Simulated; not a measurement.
**YCr2Si2C: parallel and opposed starts**

Wanted: the moments of YCr2Si2C and the energy of each order that was tried.

Calculated with an electronic-structure code; LDA; plane-wave spin-polarised DFT, collinear, default PAW files, self-consistent single point.

### 1. Starting point

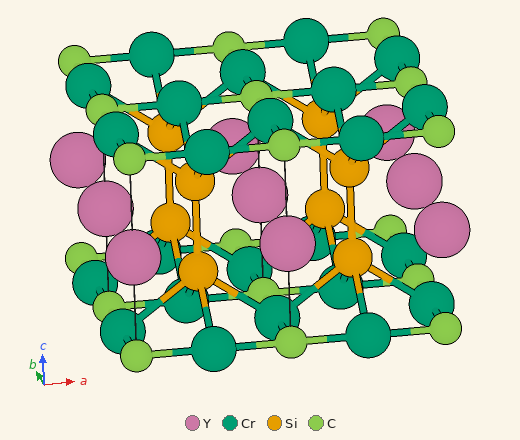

The cell as given, slightly off an axis (yttrium pink, chromium teal, silicon orange, carbon green). 2×2×1 cells are drawn. Some periodic images of atoms are drawn too.

### 2. Run 1 (ferro ++)

The first start has every moment pointing the same way.

File input.yaml:

```yaml
crystal:
  lattice:
    - [3.965421, 0.0, 0.0]
    - [0.0, 3.965421, 0.0]
    - [0.0, 0.0, 5.256871]
  atoms:
    - { symbol: "Y", position: [0.0, 0.0, 0.5] }
    - { symbol: Cr, position: [0.0, 0.5, 0.0], spin: 2.5 }
    - { symbol: Cr, position: [0.5, 0.0, 0.0], spin: 2.5 }
    - { symbol: Si, position: [0.5, 0.5, 0.271013] }
    - { symbol: Si, position: [0.5, 0.5, 0.728987] }
    - { symbol: C, position: [0.0, 0.0, 0.0] }
magnetization:
  spin_polarized: true
kpoints:
  mp_grid: { grid: [8, 8, 6] }
hamiltonian:
  xc: lda
scf:
  occupations: { method: fermi_dirac, width: 0.05 }
  lower_state_search: "off"
checkpoint:
  write: ground.run
  compress: false
  write_wavefunctions: false
  write_every: 100000
```

Command:

```sh
$ dft run input.yaml --threads 4 --pin off --max-ram 8192MiB --backend cpu --events-out ev --progress --plain --runs-dir out
```

Numbers of over 12 decimals in the logs are rounded to 6 here.

Log:

```text
Engine: dft, aarch64-unknown-linux-gnu
Pseudopotentials: kind: paw
Pseudopotential: Y, paw, valence charge 11, recommended cutoff 420 eV (normal), Y.paw
Pseudopotential: Cr, paw, valence charge 14, recommended cutoff 420 eV (normal), Cr.paw
Pseudopotential: Si, paw, valence charge 4, recommended cutoff 420 eV (normal), Si.paw
Pseudopotential: C, paw, valence charge 4, recommended cutoff 420 eV (normal), C.paw
Functional definition: SPW92
  exchange = slater_x
  correlation = pw_c
Crystal: 6 atoms, lattice volume = 82.662 Å³
Basis set: ecut = 420 eV, 1617 PW (Γ)
Bands: 34, of which v1, the nominal top of the filled ones, is band 26 counted from 1 (25 counted from 0)
Symmetry: 16 space group operations
Space group: P4/mmm (ITA 123), of the structure as read, at distance tolerance 4.4e-5 Å
Magnetic group: BNS 123.339 (UNI 999), of the structure as read, at distance tolerance 4.4e-5 Å
k-points: 60 of 384
Non-local potential: Y, projectors of the file, l = 0: 3, l = 1: 2, l = 2: 2, l = 3: 1
Non-local potential: Cr, projectors of the file, l = 0: 3, l = 1: 2, l = 2: 3, l = 3: 1
Non-local potential: Si, projectors of the file, l = 0: 2, l = 1: 2, l = 2: 2
Non-local potential: C, projectors of the file, l = 0: 2, l = 1: 2, l = 2: 1
PAW form: soft (Blöchl's): semilocal exchange-correlation on the pseudo side does not see the compensation charge
PAW frozen core: Y, regenerated for the run's functional, and the local potential with it (the file was generated under x = pbe(κ = 0.804, μ = 0.219515), c = pbe(β = 0.066725))
PAW frozen core: Cr, regenerated for the run's functional, and the local potential with it (the file was generated under x = pbe(κ = 0.804, μ = 0.219515), c = pbe(β = 0.066725))
PAW frozen core: Si, regenerated for the run's functional, and the local potential with it (the file was generated under x = pbe(κ = 0.804, μ = 0.219515), c = pbe(β = 0.066725))
PAW frozen core: C, regenerated for the run's functional, and the local potential with it (the file was generated under x = pbe(κ = 0.804, μ = 0.219515), c = pbe(β = 0.066725))
PAW one-centre angular grid: Y, 590 points (default); XC on 64 Gauss nodes
PAW one-centre angular grid: Cr, 590 points (default); XC on 64 Gauss nodes
PAW one-centre angular grid: Si, 110 points (default); XC on 64 Gauss nodes
PAW one-centre angular grid: C, 110 points (default); XC on 64 Gauss nodes
Initial density: superposition of atomic densities (chi_scale 0.1, normalization cell, long waves kept (reshape's long-wave potential 0.03 eV rms))
Starting moments: Σ|m| = 5 μB on 2 of 6 sites
Initial wavefunctions: pseudopotential atomic-orbital guess
Functional: x = slater, c = lda
SCF iter   1: F=—  HF=-11864.156691 eV  |F-HF|=—  |Δ(HF+E_count)|=         —  Δρ=2.35e-1 (↑2.35e-1 ↓5.54e-2)  dr2=8.10e1  dr2_m=8.19e0  M=1.165 μB ∫|m|=1.532 μB  β_m=0.30  ethr=3.10e-3  ⟨swp⟩=6.2  Hψ=16440  notcnv=0
preconditioner: auto → Kerker (q_TF=auto, 2.517 Å⁻¹)  [metal: Δε(μ)=0.025 eV  Ē_g=7.378 eV  σ=0.050 eV  W_gap=0.12  n_scr=20 (ndim 8)  ℏωp=21.2 eV  f_vac=0.000  D(μ)=3.62/eV (n_scr^D=28)]
spin=Collinear: Kerker preconditioning applied to the charge; magnetization (m = ρ↑ − ρ↓) channel mixes plain (no charge-response kernel on spin).
SCF iter   2: F=—  HF=-11855.113099 eV  |F-HF|=—  |Δ(HF+E_count)|=    9.04e0  Δρ=5.45e-2 (↑2.87e-2 ↓5.45e-2)  dr2=1.00e0  dr2_m=9.82e-1  M=2.280 μB ∫|m|=2.888 μB  β_m=0.30  ethr=3.10e-3  ⟨swp⟩=4.0  Hψ=11337  notcnv=0  defer=175
SCF iter   3: F=—  HF=-11854.963867 eV  |F-HF|=—  |Δ(HF+E_count)|=   1.49e-1  Δρ=3.80e-2 (↑3.80e-2 ↓3.10e-2)  dr2=4.43e-1  dr2_m=7.72e-1  M=2.127 μB ∫|m|=2.641 μB  β_m=0.30  ethr=1.96e-3  ⟨swp⟩=2.7  Hψ=7515  notcnv=0  defer=171
SCF iter   4: F=—  HF=-11855.030929 eV  |F-HF|=—  |Δ(HF+E_count)|=   6.71e-2  Δρ=3.62e-2 (↑1.38e-2 ↓3.62e-2)  dr2=9.05e-1  dr2_m=4.24e-1  M=1.995 μB ∫|m|=2.587 μB  β_m=0.30  ethr=8.69e-4  ⟨swp⟩=3.2  Hψ=8020  notcnv=0  defer=171
SCF iter   5: F=—  HF=-11855.004713 eV  |F-HF|=—  |Δ(HF+E_count)|=   2.62e-2  Δρ=2.18e-2 (↑2.18e-2 ↓1.96e-2)  dr2=1.43e-2  dr2_m=3.23e-1  M=1.914 μB ∫|m|=2.420 μB  β_m=0.30  ethr=8.69e-4  ⟨swp⟩=2.1  Hψ=6317  notcnv=0  defer=170
SCF iter   6: F=—  HF=-11855.025561 eV  |F-HF|=—  |Δ(HF+E_count)|=   2.08e-2  Δρ=1.72e-2 (↑1.72e-2 ↓1.60e-2)  dr2=3.79e-3  dr2_m=2.08e-1  M=1.843 μB ∫|m|=2.329 μB  β_m=0.30  ethr=2.81e-5  ⟨swp⟩=2.1  Hψ=7834  notcnv=0  defer=171
SCF iter   7: F=—  HF=-11855.046884 eV  |F-HF|=—  |Δ(HF+E_count)|=   2.13e-2  Δρ=1.50e-2 (↑1.50e-2 ↓1.28e-2)  dr2=4.40e-3  dr2_m=1.46e-1  M=1.769 μB ∫|m|=2.235 μB  β_m=0.30  ethr=7.44e-6  ⟨swp⟩=2.1  Hψ=5748  notcnv=0  defer=171
Mixer restart at iter 7: flushing history
spin-set hold released at iteration 7 (site moments contracting): the magnetisation degrees of freedom join the quasi-Newton model from the next iteration; the mixer history was flushed
SCF iter   8: F=—  HF=-11855.061653 eV  |F-HF|=—  |Δ(HF+E_count)|=   1.48e-2  Δρ=1.16e-2 (↑1.16e-2 ↓1.15e-2)  dr2=8.94e-4  dr2_m=1.01e-1  M=1.706 μB ∫|m|=2.157 μB  β_m=0.53  ethr=7.44e-6  ⟨swp⟩=1.5  Hψ=5692  notcnv=0  defer=171
SCF iter   9: F=—  HF=-11855.112644 eV  |F-HF|=—  |Δ(HF+E_count)|=   5.10e-2  Δρ=1.35e-2 (↑1.35e-2 ↓1.75e-3)  dr2=1.70e-1  dr2_m=3.71e-2  M=1.403 μB ∫|m|=1.767 μB  β_m=0.49  ethr=1.75e-6  ⟨swp⟩=2.5  Hψ=8771  notcnv=0  defer=171
SCF iter  10: F=—  HF=-11855.106769 eV  |F-HF|=—  |Δ(HF+E_count)|=   5.88e-3  Δρ=2.96e-3 (↑2.53e-3 ↓2.96e-3)  dr2=1.16e-3  dr2_m=5.24e-3  M=1.227 μB ∫|m|=1.550 μB  β_m=0.75  ethr=1.75e-6  ⟨swp⟩=3.1  Hψ=9439  notcnv=0  defer=195
SCF iter  11: F=—  HF=-11855.112859 eV  |F-HF|=—  |Δ(HF+E_count)|=   6.09e-3  Δρ=1.57e-3 (↑1.43e-3 ↓1.57e-3)  dr2=2.33e-4  dr2_m=1.58e-3  M=1.085 μB ∫|m|=1.345 μB  β_m=0.87  ethr=1.75e-6  ⟨swp⟩=2.5  Hψ=7688  notcnv=0  defer=185
SCF iter  12: F=—  HF=-11855.115524 eV  |F-HF|=—  |Δ(HF+E_count)|=   2.66e-3  Δρ=3.39e-4 (↑3.39e-4 ↓3.09e-4)  dr2=2.89e-5  dr2_m=7.42e-5  M=0.927 μB ∫|m|=1.114 μB  β_m=0.94  ethr=4.57e-7  ⟨swp⟩=2.9  Hψ=8203  notcnv=0  defer=183
SCF iter  13: F=—  HF=-11855.115634 eV  |F-HF|=—  |Δ(HF+E_count)|=   1.10e-4  Δρ=2.64e-4 (↑2.64e-4 ↓1.25e-4)  dr2=1.63e-4  dr2_m=5.10e-6  M=0.888 μB ∫|m|=1.060 μB  β_m=0.88  ethr=5.68e-8  ⟨swp⟩=2.5  Hψ=7289  notcnv=0  defer=182
SCF iter  14: F=—  HF=-11855.115622 eV  |F-HF|=—  |Δ(HF+E_count)|=   1.21e-5  Δρ=2.71e-5 (↑1.69e-5 ↓2.71e-5)  dr2=8.32e-7  dr2_m=1.10e-7  M=0.883 μB ∫|m|=1.053 μB  β_m=0.85  ethr=5.68e-8  ⟨swp⟩=2.0  Hψ=5988  notcnv=0  defer=182
SCF iter  15: F=—  HF=-11855.115622 eV  |F-HF|=—  |Δ(HF+E_count)|=   7.95e-8  Δρ=1.72e-5 (↑1.72e-5 ↓1.28e-5)  dr2=7.98e-7  dr2_m=1.29e-8  M=0.881 μB ∫|m|=1.052 μB  β_m=0.92  ethr=1.63e-9  ⟨swp⟩=2.0  Hψ=6759  notcnv=0  defer=182
iter 16 did not close the SCF: its close was put off for a magnetic moment that had not settled (scf_convergence_deferred on its scf_iter line)
SCF iter  16: F=-11855.115621 eV  HF=-11855.115621 eV  |F-HF|=4.87e-8  |Δ(HF+E_count)|=   6.57e-8  Δρ=5.52e-6 (↑5.52e-6 ↓1.50e-6)  dr2=5.52e-8  dr2_m=3.93e-9  M=0.882 μB ∫|m|=1.052 μB  β_m=0.87  ethr=1.96e-10  ⟨swp⟩=7.2  Hψ=13577  notcnv=0
SCF iter  17: F=-11855.115621 eV  HF=-11855.115621 eV  |F-HF|=6.60e-9  |Δ(HF+E_count)|=   1.52e-9  Δρ=1.77e-6 (↑1.77e-6 ↓8.02e-7)  dr2=7.44e-9  dr2_m=2.64e-10  M=0.881 μB ∫|m|=1.052 μB  ethr=1.08e-10  ⟨swp⟩=1.0  Hψ=8821  notcnv=0
SCF 1 converged in 17 iterations: F = -11855.115621 eV  dr2 = 7.44e-9
  greatest PAW one-centre occupation: 1.000 electrons in one spin orbital (limit 2), on the Cr atom at site 2 (counted from 0), in its partial waves of l = 0
SCF converged after 17 iterations
Magnetization: 0.8813 μB (25.9407 up, 25.0593 down)
Absolute magnetization: 1.0518 μB (∫|ρ↑−ρ↓|, with the PAW one-centre terms)
Spin contamination: 0.0220 ħ² per cell (⟨S²⟩ above its minimum at these occupations)
Per-site moments (μB) at R_I (Å): [(-0.00483422, 1.08422964375), (0.389001, 0.81786808125), (0.389001, 0.81786808125), (-0.00878884, 0.993098), (-0.00878884, 0.993098), (-0.037690, 0.81786808125)]
Free energy (F): -11855.115621 eV
Harris-Foulkes:  -11855.115621 eV  (|F-HF|=6.60e-9)
Internal energy: -11855.074603 eV  (E = F + TS)
E sigma→0 (E₀):  -11855.095112 eV
Entropy (-TS):   -0.041018 eV (-6.836 meV/atom)
Fermi energy:    13.498907 eV
--- Per-component energies (eV) ---
  E_band       = -437.851113
  E_kinetic    = 1167.873602
  E_local      = -4564.606896  (includes V_loc(G=0)·N_el)
  E_nonlocal   = 301.413571
  E_hartree    = 1960.866866
  E_xc         = -611.226631
  E_vxc        = -714.203452  (∫ρ·V_xc dr)
  E_paw        = -6069.978741  (= ΣΔE_a)
  E_vpaw       = -550.069034  (= ΣTr[D̂ρ^β])
  E_aug_tail   = 0.000672  (compensation charges beyond the density's cutoff)
  E_ewald      = -4040.708375
  E_core_change = 1.291329  (= ΣΔE_core)
  E_smearing   = -0.041018  (= −TS)
  E_closure    = 0.000000  (closes the sum)
  Σ components = -11855.115621   (vs F -11855.115621, Δ=0.00e0)
```

The job ended after 11 s (4 threads of Arm Neoverse V1, shared host; peak memory 0.55 GiB; 43 s of CPU time).

Site moment by atom:

```csv
atom,site moment (μB)
Y1,-0.005
Cr2,0.389
Cr3,0.389
Si4,-0.009
Si5,-0.009
C6,-0.038
```

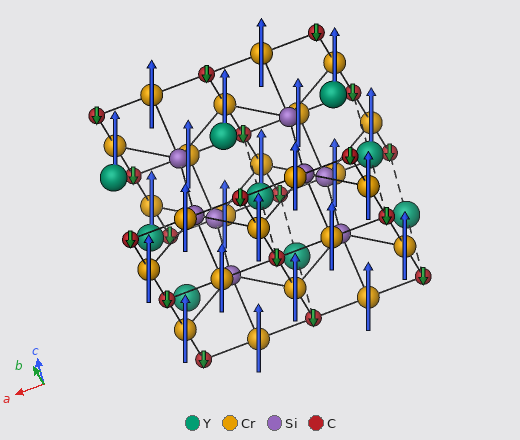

Site moment as arrows, the longest 0.389 μB. Up and down stand for the sign. Arrows give size and sign along the axis of quantisation, drawn up and down the page. Each arrow also spans its atom, so small moments look longer than they are. The two directions have two colours. 2×2×1 cells are drawn. Some periodic images of atoms are drawn too.

The run ends ferromagnetic, with moments up to 0.389 μB.

### 3. Order 2, typed as antiferro +−

Now an order with opposed moments, at the same cutoff and smearing.

input.yaml, as its differences from that of step 2:

```diff
@@ -8,3 +8,3 @@
     - { symbol: Cr, position: [0.0, 0.5, 0.0], spin: 2.5 }
-    - { symbol: Cr, position: [0.5, 0.0, 0.0], spin: 2.5 }
+    - { symbol: Cr, position: [0.5, 0.0, 0.0], spin: -2.5 }
     - { symbol: Si, position: [0.5, 0.5, 0.271013] }
```

Log:

```text
[...]
Crystal: 6 atoms, lattice volume = 82.662 Å³
Basis set: ecut = 420 eV, 1617 PW (Γ)
Bands: 34, of which v1, the nominal top of the filled ones, is band 26 counted from 1 (25 counted from 0)
Symmetry: 8 space group operations
[...]
k-points: 100 of 384
[...]
Starting moments: Σ|m| = 5 μB on 2 of 6 sites
Starting magnetic order: altermagnet, d-wave, planar spin-momentum locking; spin-degenerate planes through Γ normal to [1 -1 0], [1 1 0] of the run's lattice
[...]
SCF iter   1: F=—  HF=-11864.309633 eV  |F-HF|=—  |Δ(HF+E_count)|=         —  Δρ=1.68e-1 (↑1.68e-1 ↓1.68e-1)  dr2=8.01e1  dr2_m=7.60e0  M=-0.000 μB ∫|m|=1.633 μB  β_m=0.30  ethr=3.10e-3  ⟨swp⟩=6.1  Hψ=27861  notcnv=0  defer=4
[...]
SCF iter  25: F=-11855.110360 eV  HF=-11855.110360 eV  |F-HF|=1.82e-12  |Δ(HF+E_count)|=  6.29e-10  Δρ=1.28e-7 (↑1.10e-7 ↓1.28e-7)  dr2=2.74e-12  dr2_m=1.00e-11  M=-0.000 μB ∫|m|=0.000 μB  ethr=1.00e-12  ⟨swp⟩=1.0  Hψ=19269  notcnv=0
WARN: the starting moments were not kept: the SCF closed with an absolute magnetisation of 6.0e-5 μB, where they sum to 5 μB in size (2 sites). That is at most 0.1 of that sum. Measured as dr2_m measures the in/out step, that magnetisation stands 1.6e-9 eV from none, at or under the dr2_threshold of 1.0e-7 eV: it is no larger than a step whose dr2_m would equal this threshold. The system may hold no moment; this SCF  [...]
SCF 1 converged in 25 iterations: F = -11855.110360 eV  dr2 = 2.74e-12
[...]
SCF converged after 25 iterations
Magnetization: -0.0001 μB (25.5000 up, 25.5000 down)
Absolute magnetization: 0.0001 μB (∫|ρ↑−ρ↓|, with the PAW one-centre terms)
[...]
Per-site moments (μB) at R_I (Å): [(2.7726663681611616e-7, 1.08422964375), (-2.1900210552870946e-5, 0.81786808125), (-2.3475329532140797e-5, 0.81786808125), (4.492138607442976e-7, 0.993098), (4.492138607962393e-7, 0.993098), (1.986355545562808e-6, 0.81786808125)]
Free energy (F): -11855.110360 eV
[...]
Internal energy: -11855.064093 eV  (E = F + TS)
E sigma→0 (E₀):  -11855.087226 eV
Entropy (-TS):   -0.046267 eV (-7.711 meV/atom)
Fermi energy:    13.514993 eV
[...]
```

Elapsed: 26 s, on 4 threads; peak memory 0.68 GiB; 1.7 min of CPU time.

The site moment vanishes on all atoms.

The run ends non-magnetic by the rule used here (no moment over 0.15 μB; the largest is 0.000), 0.877 meV an atom above the first run in free energy.

### 4. Order 3, typed as antiferro q=(0,0,1/2) +−+−

Wavevectors q are in fractions of the reciprocal vectors of the first cell as typed.

The cell is doubled to 12 atoms to hold this order.

input.yaml, the sections that differ from step 3:

```yaml
crystal:
  lattice:
    - [3.965421, 0.0, 0.0]
    - [0.0, 3.965421, 0.0]
    - [0.0, 0.0, 10.513742]
  atoms:
    - { symbol: "Y", position: [0.0, 0.0, 0.25] }
    - { symbol: "Y", position: [0.0, 0.0, 0.75] }
    - { symbol: Cr, position: [0.0, 0.5, 0.0], spin: 2.5 }
    - { symbol: Cr, position: [0.0, 0.5, 0.5], spin: -2.5 }
    - { symbol: Cr, position: [0.5, 0.0, 0.0], spin: 2.5 }
    - { symbol: Cr, position: [0.5, 0.0, 0.5], spin: -2.5 }
    - { symbol: Si, position: [0.5, 0.5, 0.1355065] }
    - { symbol: Si, position: [0.5, 0.5, 0.6355065] }
    - { symbol: Si, position: [0.5, 0.5, 0.3644935] }
    - { symbol: Si, position: [0.5, 0.5, 0.8644935] }
    - { symbol: C, position: [0.0, 0.0, 0.0] }
    - { symbol: C, position: [0.0, 0.0, 0.5] }
kpoints:
  mp_grid: { grid: [8, 8, 3] }
# magnetization, hamiltonian, scf, checkpoint: as in step 3
```

Log:

```text
[...]
Crystal: 12 atoms, lattice volume = 165.324 Å³
Basis set: ecut = 420 eV, 3243 PW (Γ)
Bands: 68, of which v1, the nominal top of the filled ones, is band 51 counted from 1 (50 counted from 0)
[... 1 set-up line left out ...]
[...]
k-points: 30 of 192
[...]
Starting moments: Σ|m| = 10 μB on 4 of 12 sites
[...]
Free energy (F): -23710.222084 eV
[...]
Internal energy: -23710.127330 eV  (E = F + TS)
E sigma→0 (E₀):  -23710.174707 eV
Entropy (-TS):   -0.094753 eV (-7.896 meV/atom)
Fermi energy:    13.501334 eV
[...]
[key lines of the parts left out:]
SCF converged after 20 iterations
Magnetization: 0.0000 μB (51.0000 up, 51.0000 down)
```

The job ended after 16 s (4 threads; peak memory 0.86 GiB).

Site moment by atom:

```csv
atom,site moment (μB)
Y1,0.000
Y2,0.000
Cr3,0.363
Cr4,-0.363
Cr5,0.363
Cr6,-0.363
Si7,-0.006
Si8,0.006
Si9,0.006
Si10,-0.006
C11,-0.035
C12,0.035
```

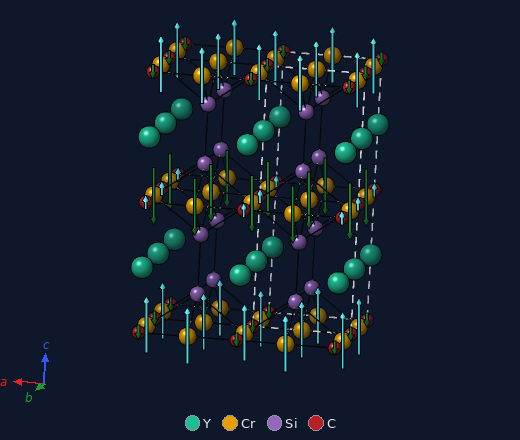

Site moment as arrows, the longest 0.363 μB. Up and down stand for the sign. Arrows give size and sign along the axis of quantisation, drawn up and down the page. Each arrow also spans its atom, so small moments look longer than they are. The two directions have two colours. 2×2×1 cells are drawn. Some periodic images of atoms are drawn too.

The run ends antiferromagnetic, with moments up to 0.363 μB, 0.763 meV an atom above the first run in free energy.

### 5. Run 4 (antiferro q=(0,1/2,0) +−+−)

The density is converged from the given moments; the state reached depends on that start.

This order needs a doubled cell of 12 atoms.

This run holds the same structure in another cell (b 3.965 → 7.931 Å, c 10.514 → 5.257 Å).

input.yaml, the sections that differ from step 4:

```yaml
crystal:
  lattice:
    - [3.965421, 0.0, 0.0]
    - [0.0, 7.930842, 0.0]
    - [0.0, 0.0, 5.256871]
  atoms:
    - { symbol: "Y", position: [0.0, 0.0, 0.5] }
    - { symbol: "Y", position: [0.0, 0.5, 0.5] }
    - { symbol: Cr, position: [0.0, 0.25, 0.0], spin: 2.5 }
    - { symbol: Cr, position: [0.0, 0.75, 0.0], spin: -2.5 }
    - { symbol: Cr, position: [0.5, 0.0, 0.0], spin: 2.5 }
    - { symbol: Cr, position: [0.5, 0.5, 0.0], spin: -2.5 }
    - { symbol: Si, position: [0.5, 0.25, 0.271013] }
    - { symbol: Si, position: [0.5, 0.75, 0.271013] }
    - { symbol: Si, position: [0.5, 0.25, 0.728987] }
    - { symbol: Si, position: [0.5, 0.75, 0.728987] }
    - { symbol: C, position: [0.0, 0.0, 0.0] }
    - { symbol: C, position: [0.0, 0.5, 0.0] }
kpoints:
  mp_grid: { grid: [8, 4, 6] }
# magnetization, hamiltonian, scf, checkpoint: as in step 4
```

Log:

```text
[...]
Crystal: 12 atoms, lattice volume = 165.324 Å³
Basis set: ecut = 420 eV, 3235 PW (Γ)
Bands: 68, of which v1, the nominal top of the filled ones, is band 51 counted from 1 (50 counted from 0)
Symmetry: 4 space group operations
[...]
k-points: 60 of 192 (time reversal used)
[...]
Starting moments: Σ|m| = 10 μB on 4 of 12 sites
[...]
Free energy (F): -23710.220720 eV
[...]
Internal energy: -23710.128185 eV  (E = F + TS)
E sigma→0 (E₀):  -23710.174453 eV
Entropy (-TS):   -0.092534 eV (-7.711 meV/atom)
Fermi energy:    13.514989 eV
[...]
[key lines of the parts left out:]
SCF converged after 24 iterations
Magnetization: 0.0000 μB (51.0000 up, 51.0000 down)
```

Wall time 53 s (4 threads); peak memory 1 GiB; 3.5 min of CPU time.

The run ends non-magnetic by the rule used here (no moment over 0.15 μB; the largest is 0.000), 0.877 meV an atom above the first run in free energy.

### 6. The states side by side

Lowest of the starts tried; no proof of the ground state; «order kept» is no where a typed moment turned over or fell under 0.15 μB. Ranking, by row:

```csv
typed order,final state,order kept,energy over the lowest (meV an atom),energy (meV a magnetic atom),largest moment (μB),net moment (μB a cell),atoms
ferro ++,ferromagnetic,yes,0,0,0.389,0.881,6
"antiferro q=(0,0,1/2) +-+-",antiferromagnetic,yes,0.763,2.29,0.363,0,12
antiferro +-,non-magnetic,no,0.877,2.631,0,0,6
"antiferro q=(0,1/2,0) +-+-",non-magnetic,no,0.877,2.631,0,0,12
```

### 7. Summary of results

* lowest state found: ferromagnetic (typed ferro ++)
* largest site moment in that state: 0.389 μB
* net moment a cell in that state: 0.88 μB
* next state: antiferromagnetic, 2.29 meV a magnetic atom higher

What this shows: Of the runs that finished, the ferromagnetic state from the start «ferro ++» lies lowest, with moments up to 0.389 μB, 2.3 meV a magnetic atom below the next, an antiferromagnetic state. 2 of 4 starts lost or turned typed moments, so their energies belong to the state reached, not the one typed. These are free energies at a smearing of 0.05 eV.

To bear in mind: Only free energies at a smearing of 0.05 eV are compared; with states at the Fermi level the differences shift at zero width. Only the starts of this study were tried; further patterns, canted and longer-period orders are not in the ranking. The cell is a computed entry of a database, at its computed volume; whether it is the phase that this substance takes at low temperature was not checked, so the results belong to this structure alone. The program's own search for lower states was off in the run that this rests on.

[Logs and program files are shortened in this print: banners, set-up blocks, solver, clock and traceback lines can be left out without a mark of their own.]

[Logs are printed without paths, hosts, clocks, repeated set-up lines and the standing remarks that a program may print on its own settings, such as how far it seeks lower states.]

[Hosts, paths, dates, database ids (printed as entryN), source tags and the programs' standing remarks are cut or masked in the printed files.]

[Where a cell is said to come from a database of computed structures, the database is the Materials Project.]
